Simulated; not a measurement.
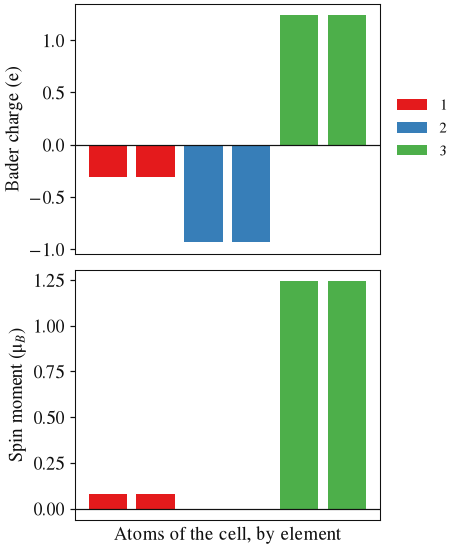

Bader charges of the atoms (positive: electrons lost), with their spin moments below.

Structure: CeSiRu, space group P4/nmm (No. 129), 6 atoms in the cell, a database entry, rescaled.

DFT with r2SCAN, PAW plane waves, spin-polarised, 6×6×4 k mesh, 500 eV cutoff, Gaussian smearing of 0.14 eV.

> Which number is which element?

1 is Si; 2 is Ru; 3 is Ce. The Bader charges are Ce +1.24 e, Si −0.31 e and Ru −0.94 e.

The run may have settled in a state above the lowest, so this need not be the ground state.

Time and hardware: the run behind this (6 atoms in its input) took 3.8 min on one thread (processor not recorded). The program was a development build.
